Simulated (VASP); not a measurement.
# Which axis? Three views of BaPd₂As₂

BaPd₂As₂ (space group P4/mmm, No. 123), with a = 4.325 Å and c = 5.674 Å. The picture shows the structure after relaxing cell and atoms with PBEsol in VASP.

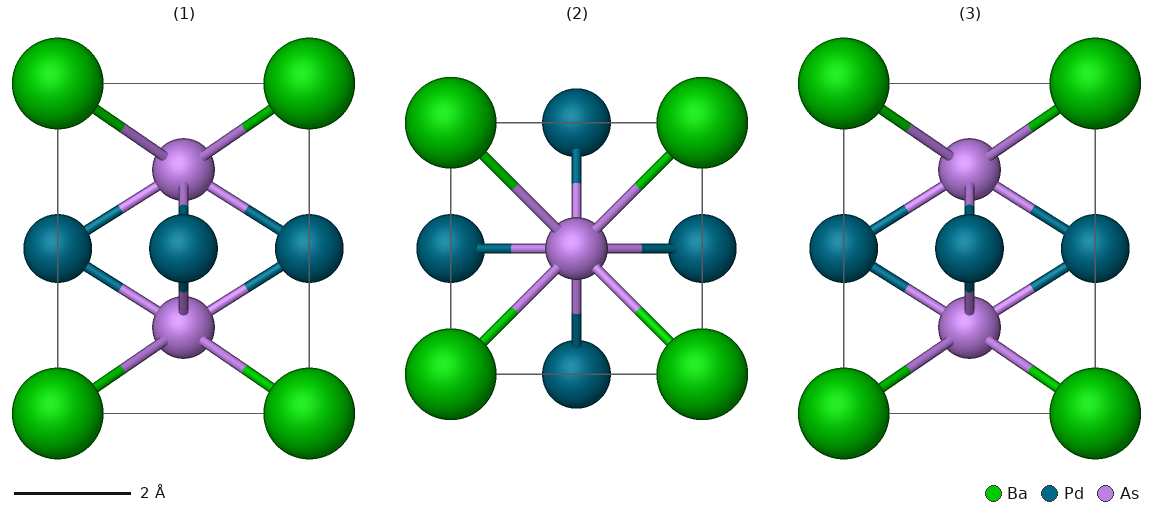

**Which panel looks down c?** Panel (2). Down c the outline of a tetragonal cell is a square, 4.32 Å on a side. The other two show rectangles of 4.32 by 5.67 Å.

Atoms that lie behind one another merge in such a view: the 14 balls drawn show at 9 places down a, 9 places down b and 9 places down c.

The run (VASP, cell relaxation, PBEsol, spin-orbit, BaAs2Pd2, 5 atoms, k-mesh 6×6×4, cutoff 450 eV) took 6 min on 8 MPI ranks of Intel Xeon 6975P-C (Granite Rapids), shared host.
